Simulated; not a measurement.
# C₂H₉O₂ScSi: single points with varied inputs

How do the results and run time of C₂H₉O₂ScSi respond when the settings are drawn wide?

The runs use an electronic-structure code, Gaussian basis; the settings change from run to run.

## Step 1: The relaxed structure

An earlier PBE0-D4 in a triple-zeta def2 set relaxation fixed the geometry.

SMILES `C[O][Sc]([CH3])[O][SiH3]`, 15 atoms, charge 0, spin multiplicity 1.

Atoms are counted from 1 here; the program's logs count them from 0.

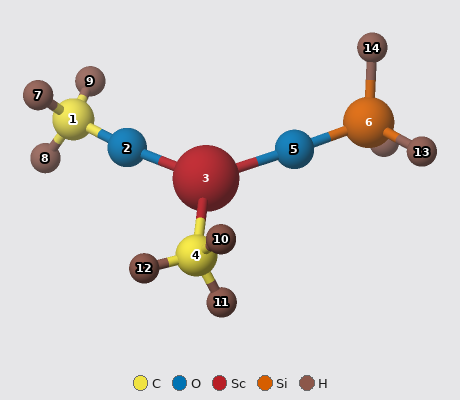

The geometry (carbon yellow, oxygen blue, scandium red, silicon orange, hydrogen brown); atoms are numbered from 1 in the order of the file.

## Step 2: B2PLYP/6-31G*

Contents of in.yaml:

```yaml
crystal:
  periodic: [false, false, false]
  atoms:
    - {symbol: C, position_ang: [0.275136, -2.328643, 2.102671]}
    - {symbol: O, position_ang: [0.318362, -1.470701, 1.013207]}
    - {symbol: Sc, position_ang: [0.246243, -0.181715, -0.319408]}
    - {symbol: C, position_ang: [1.299936, -0.612277, -2.198819]}
    - {symbol: O, position_ang: [-0.674029, 1.477463, -0.197357]}
    - {symbol: Si, position_ang: [-1.484875, 2.876932, -0.028242]}
    - {symbol: H, position_ang: [1.286560, -2.553038, 2.460915]}
    - {symbol: H, position_ang: [-0.201248, -3.277833, 1.831063]}
    - {symbol: H, position_ang: [-0.290423, -1.890292, 2.933670]}
    - {symbol: H, position_ang: [2.018508, 0.181592, -2.444829]}
    - {symbol: H, position_ang: [0.599738, -0.652781, -3.044893]}
    - {symbol: H, position_ang: [1.851870, -1.558640, -2.193368]}
    - {symbol: H, position_ang: [-1.269067, 3.762663, -1.205938]}
    - {symbol: H, position_ang: [-1.029208, 3.604384, 1.189956]}
    - {symbol: H, position_ang: [-2.947503, 2.622886, 0.101372]}
basis:
  gaussian: {orbitals: "6-31G*"}
hamiltonian: {xc: {name: B2PLYP}}
output: {forces: true}
```

The run is started by

```console
$ dft run in.yaml --threads 2 --pin off --events-out ev --progress --plain --max-ram 22528MiB --backend cpu
```

Output, shortened:

```text
Functional definition: B2PLYP
  name "B2PLYP"
  cite "Grimme, J. Chem. Phys. 124, 034108 (2006) doi:10.1063/1.2148954"
  cite "Becke, Phys. Rev. A 38, 3098 (1988) doi:10.1103/PhysRevA.38.3098"
  cite "Lee, Yang & Parr, Phys. Rev. B 37, 785 (1988) doi:10.1103/PhysRevB.37.785"
[...]
1354 factors; integrals over basis functions are off by at most 1.0e-3 eV
[...]
mean field -34870.79779668 eV, -1281.4781827525 hartree, gradient 2.3e-6 eV, S^2 0.000000; 0 other end points of the search recorded, 0 dependent functions left out
14 core orbitals not correlated: weight in the atoms' cores, before any rotation towards them, 1.000 or more for the frozen orbitals, at most 0.000 for the correlated occupied ones
reference -34870.79803554 eV, -1281.4781915303 hartree; 22, 22 occupied and 97, 97 virtual orbitals, 1354 factors
second order -31.96107153 eV of doubles, -0.00000000 eV of singles
[...]
Total energy: -34879.42752486 eV, -1281.7953194133 hartree
Atom 0 at     0.275136    -2.328643     2.102671 Å, force    -0.007904    -0.302205     0.367259 eV/Å
Atom 1 at     0.318362    -1.470701     1.013207 Å, force    -0.004643     0.411474    -0.467102 eV/Å
Atom 2 at     0.246243    -0.181715    -0.319408 Å, force    -0.087022    -0.024265     0.225820 eV/Å
Atom 3 at     1.299936    -0.612277    -2.198819 Å, force     0.021437     0.008338    -0.067248 eV/Å
Atom 4 at    -0.674029     1.477463    -0.197357 Å, force     0.402317    -0.703945    -0.071544 eV/Å
Atom 5 at    -1.484875     2.876932    -0.028242 Å, force    -0.325650     0.554393     0.069402 eV/Å
Atom 6 at     1.286560    -2.553038     2.460915 Å, force     0.022142    -0.001317     0.006660 eV/Å
Atom 7 at    -0.201248    -3.277833     1.831063 Å, force    -0.012098    -0.018489    -0.008308 eV/Å
Atom 8 at    -0.290423    -1.890292     2.933670 Å, force    -0.013475     0.013772     0.016631 eV/Å
Atom 9 at     2.018508     0.181592    -2.444829 Å, force     0.044863     0.015619    -0.020232 eV/Å
Atom 10 at     0.599738    -0.652781    -3.044893 Å, force    -0.015651    -0.018000    -0.043835 eV/Å
Atom 11 at     1.851870    -1.558640    -2.193368 Å, force     0.033838    -0.039643    -0.020407 eV/Å
Atom 12 at    -1.269067     3.762663    -1.205938 Å, force    -0.035002     0.019926     0.046415 eV/Å
Atom 13 at    -1.029208     3.604384     1.189956 Å, force    -0.040808     0.026976    -0.033844 eV/Å
Atom 14 at    -2.947503     2.622886     0.101372 Å, force     0.017657     0.057365     0.000334 eV/Å
Dipole moment:    -0.016325    -0.251262     0.339034 e Å
```

It took 60 s on 2 threads of AMD EPYC 7R13, shared host.

Largest force 0.814 eV/Å, dipole 2.03 D.

## Step 3: LC-wPBE/6-31G

This run has density fitting with def2-universal-jkfit.

Edit in.yaml of step 2 so:

```diff
@@ -19,4 +19,4 @@
 basis:
-  gaussian: {orbitals: "6-31G*"}
-hamiltonian: {xc: {name: B2PLYP}}
+  gaussian: {orbitals: 6-31G, fitting: {mean_field: def2-universal-jkfit}}
+hamiltonian: {xc: {name: LC-wPBE}}
 output: {forces: true}
```

Launched as before.

Output, shortened:

```text
Functional definition: LC-wPBE
  name "LC-wPBE"
  cite "Vydrov & Scuseria, J. Chem. Phys. 125, 234109 (2006) doi:10.1063/1.2409292"
  cite "Heyd & Scuseria, J. Chem. Phys. 120, 7274 (2004) doi:10.1063/1.1668634"
  cite "Ernzerhof & Perdew, J. Chem. Phys. 109, 3313 (1998) doi:10.1063/1.476928"
  cite "Perdew, Burke & Ernzerhof, Phys. Rev. Lett. 77, 3865 (1996) doi:10.1103/PhysRevLett.77.3865"
  parent pbe
[...]
858 factors; integrals over basis functions are off by at most 7.8e-2 eV
858 factors; integrals over basis functions are off by at most 2.8e-5 eV
[...]
mean field -34880.78816525 eV, -1281.8453220256 hartree, gradient 5.6e-5 eV, S^2 0.000000; 0 other end points of the search recorded, 0 dependent functions left out
[...]
reference -34880.78816527 eV, -1281.8453220261 hartree; 36, 36 occupied and 60, 60 virtual orbitals, 858 factors
[...]
Atom 5 at    -1.484875     2.876932    -0.028242 Å, force    -1.137146     1.974511     0.218399 eV/Å
Atom 6 at     1.286560    -2.553038     2.460915 Å, force    -0.035396    -0.002322     0.003408 eV/Å
Atom 7 at    -0.201248    -3.277833     1.831063 Å, force     0.014229     0.021067     0.023928 eV/Å
Atom 8 at    -0.290423    -1.890292     2.933670 Å, force     0.016539    -0.019334    -0.015785 eV/Å
Atom 9 at     2.018508     0.181592    -2.444829 Å, force     0.041881     0.054763     0.041037 eV/Å
Atom 10 at     0.599738    -0.652781    -3.044893 Å, force    -0.077943    -0.013871    -0.009369 eV/Å
Atom 11 at     1.851870    -1.558640    -2.193368 Å, force     0.013650    -0.063031     0.061528 eV/Å
Atom 12 at    -1.269067     3.762663    -1.205938 Å, force     0.001159     0.175949    -0.157981 eV/Å
Atom 13 at    -1.029208     3.604384     1.189956 Å, force     0.035531     0.155771     0.180140 eV/Å
Atom 14 at    -2.947503     2.622886     0.101372 Å, force    -0.238692     0.016130     0.025285 eV/Å
Dipole moment:    -0.082370    -0.145058     0.360876 e Å
```

It took 11 s on 2 threads of AMD EPYC 7R13, shared host.

Largest force 3.088 eV/Å, dipole 1.91 D.

## Step 4: r2SCAN50/def2-TZVPP

Options: D3(BJ) dispersion, high accuracy.

Edit in.yaml of step 3 so:

```diff
@@ -19,4 +19,4 @@
 basis:
-  gaussian: {orbitals: 6-31G, fitting: {mean_field: def2-universal-jkfit}}
-hamiltonian: {xc: {name: LC-wPBE}}
-output: {forces: true}
+  gaussian: {orbitals: def2-TZVPP}
+hamiltonian: {xc: {name: r2SCAN50}, dispersion: d3bj}
+accuracy: high
```

The run is started by

```console
$ dft run in.yaml --threads 2 --pin off --events-out ev --progress --plain --max-ram 22528MiB --backend cuda --devices 0, --max-vram 18GiB
```

Output, shortened:

```text
Warning: the engine holds no damping parameters fitted to this dispersion correction and functional, so the run takes those fitted to r2scan50 beside the three-body term, which d3bj leaves out (hamiltonian.dispersion, under Limitations)
Functional definition: r2SCAN50
  name "r2SCAN50"
  cite "Bursch, Neugebauer, Ehlert & Grimme, J. Chem. Phys. 156, 134105 (2022) doi:10.1063/5.0086040"
  cite "Furness, Kaplan, Ning, Perdew & Sun, J. Phys. Chem. Lett. 11, 8208 (2020) doi:10.1021/acs.jpclett.0c02405"
  cite "Furness, Kaplan, Ning, Perdew & Sun, J. Phys. Chem. Lett. 11, 9248 (2020) doi:10.1021/acs.jpclett.0c03077"
  parent r2scan
[...]
6379 factors; integrals over basis functions are off by at most 1.5e-7 eV
[...]
mean field -34891.98555656 eV, -1282.2568185663 hartree, gradient 6.5e-8 eV, S^2 0.000000; 0 other end points of the search recorded, 0 dependent functions left out
reference -34891.98555752 eV, -1282.2568186017 hartree; 36, 36 occupied and 320, 320 virtual orbitals, 6379 factors
Total energy: -34892.09677376 eV, -1282.2609057231 hartree
```

It took 29 s on 1 × H100 (card shared with other runs) with 2 threads of AMD EPYC 7R13, shared host; peak host memory 1.6 GiB.

## Step 5: BCCD(T)/STO-3G

Set apart from the defaults: atoms shaken by 0.08 Å, finite nuclei, the search for lower states set to off.

Contents of in.yaml:

```yaml
crystal:
  periodic: [false, false, false]
  atoms:
    - {symbol: C, position_ang: [0.362316, -2.344566, 1.939379]}
    - {symbol: O, position_ang: [0.289133, -1.421628, 1.135626]}
    - {symbol: Sc, position_ang: [0.238971, -0.133062, -0.430902]}
    - {symbol: C, position_ang: [1.178475, -0.655522, -2.103571]}
    - {symbol: O, position_ang: [-0.597759, 1.497211, -0.186519]}
    - {symbol: Si, position_ang: [-1.477931, 2.716510, -0.043515]}
    - {symbol: H, position_ang: [1.300847, -2.473574, 2.469729]}
    - {symbol: H, position_ang: [-0.149864, -3.249401, 1.732624]}
    - {symbol: H, position_ang: [-0.290891, -2.014558, 3.000291]}
    - {symbol: H, position_ang: [2.135785, 0.193382, -2.423710]}
    - {symbol: H, position_ang: [0.684842, -0.774811, -3.250842]}
    - {symbol: H, position_ang: [1.778180, -1.614030, -2.280687]}
    - {symbol: H, position_ang: [-1.296518, 3.713361, -1.142709]}
    - {symbol: H, position_ang: [-0.894750, 3.553387, 1.028946]}
    - {symbol: H, position_ang: [-3.020778, 2.670493, 0.098950]}
basis:
  gaussian: {orbitals: STO-3G, nuclear_model: gaussian}
hamiltonian: {xc: {name: HF}}
correlation: {method: bccd_t}
scf: {lower_state_search: off}
```

The run is started by

```console
$ dft run in.yaml --threads 2 --pin off --events-out ev --progress --plain --max-ram 22528MiB --backend cpu
```

Output, shortened:

```text
Functional definition: HF
  name "HF"
  cite "Fock, Z. Phys. 61, 126 (1930) doi:10.1007/BF01340294"
  parent pbe
[...]
742 factors; integrals over basis functions are off by at most 1.1e-4 eV
[...]
mean field -34436.87764716 eV, -1265.5319113790 hartree, gradient 3.8e-6 eV, S^2 0.000000; 0 other end points of the search recorded, 0 dependent functions left out
14 core orbitals not correlated: weight in the atoms' cores, before any rotation towards them, 1.000 or more for the frozen orbitals, at most 0.000 for the correlated occupied ones
reference -34436.87764716 eV, -1265.5319113790 hartree; 22, 22 occupied and 20, 20 virtual orbitals, 742 factors
second order -8.69055764 eV of doubles, -0.00000000 eV of singles
cycle   1  -9.52349137 eV  change   -8.3e-1 eV  update   1.5e-1
[...]
cycle  10  -10.47292487 eV  change    1.4e-5 eV  update   1.1e-5
perturbative correction -0.46056321 eV, -0.0169253859 hartree
Total energy: -34447.81113524 eV, -1265.9337096549 hartree
Checks for a lower state left out: stability, starts, cluster_reference, orbital_swaps, neighbouring_geometries, increment
```

It took 2.3 s on 2 threads of AMD EPYC 7R13, shared host.

## Step 6: B97M-V/def2-TZVP

Set apart from the defaults: a point charge of -1.00 e beside it, high accuracy.

Contents of in.yaml:

```yaml
crystal:
  periodic: [false, false, false]
  atoms:
    - {symbol: C, position_ang: [0.275136, -2.328643, 2.102671]}
    - {symbol: O, position_ang: [0.318362, -1.470701, 1.013207]}
    - {symbol: Sc, position_ang: [0.246243, -0.181715, -0.319408]}
    - {symbol: C, position_ang: [1.299936, -0.612277, -2.198819]}
    - {symbol: O, position_ang: [-0.674029, 1.477463, -0.197357]}
    - {symbol: Si, position_ang: [-1.484875, 2.876932, -0.028242]}
    - {symbol: H, position_ang: [1.286560, -2.553038, 2.460915]}
    - {symbol: H, position_ang: [-0.201248, -3.277833, 1.831063]}
    - {symbol: H, position_ang: [-0.290423, -1.890292, 2.933670]}
    - {symbol: H, position_ang: [2.018508, 0.181592, -2.444829]}
    - {symbol: H, position_ang: [0.599738, -0.652781, -3.044893]}
    - {symbol: H, position_ang: [1.851870, -1.558640, -2.193368]}
    - {symbol: H, position_ang: [-1.269067, 3.762663, -1.205938]}
    - {symbol: H, position_ang: [-1.029208, 3.604384, 1.189956]}
    - {symbol: H, position_ang: [-2.947503, 2.622886, 0.101372]}
basis:
  gaussian: {orbitals: def2-TZVP, point_charges: [{charge: -1.00, position_ang: [5.790, 0.365, 0.280]}]}
hamiltonian: {xc: {name: B97M-V}}
accuracy: high
```

Same command.

Output, shortened:

```text
Functional definition: B97M-V
  name "B97M-V"
  cite "Mardirossian & Head-Gordon, J. Chem. Phys. 142, 074111 (2015) doi:10.1063/1.4907719"
  cite "Becke, J. Chem. Phys. 107, 8554 (1997) doi:10.1063/1.475007"
  cite "Vydrov & Van Voorhis, J. Chem. Phys. 133, 244103 (2010) doi:10.1063/1.3521275"
  # Of w^i u^j: cxij and so on, Table III.
[...]
  gx(w, u) = cx00 + cx01*u + cx02*u^2 + (cx10 + cx11*u)*w
  gss(w, u) = css00 + css02*u^2 + css10*w + (css32*w^3 + css42*w^4)*u^2
  gos(w, u) = cos00 + cos01*u + cos03*u^3 + cos10*w + cos32*w^3*u^2
[...]
      + integral(e_c_pw_mod_opposite_spin*gos(b97_w_opposite, b97_u_opposite)) + vv10(b, c)
4957 factors; integrals over basis functions are off by at most 1.1e-7 eV
[...]
mean field -34891.04643845 eV, -1282.2223066122 hartree, gradient 2.3e-8 eV, S^2 0.000000; 0 other end points of the search recorded, 0 dependent functions left out
reference -34891.04644907 eV, -1282.2223070026 hartree; 36, 36 occupied and 224, 224 virtual orbitals, 4957 factors
Total energy: -34891.04644907 eV, -1282.2223070026 hartree
```

It took 2.4 min on 2 threads of AMD EPYC 7R13, shared host; peak memory 2.4 GiB.

(Part 1 of 2 ends here.)
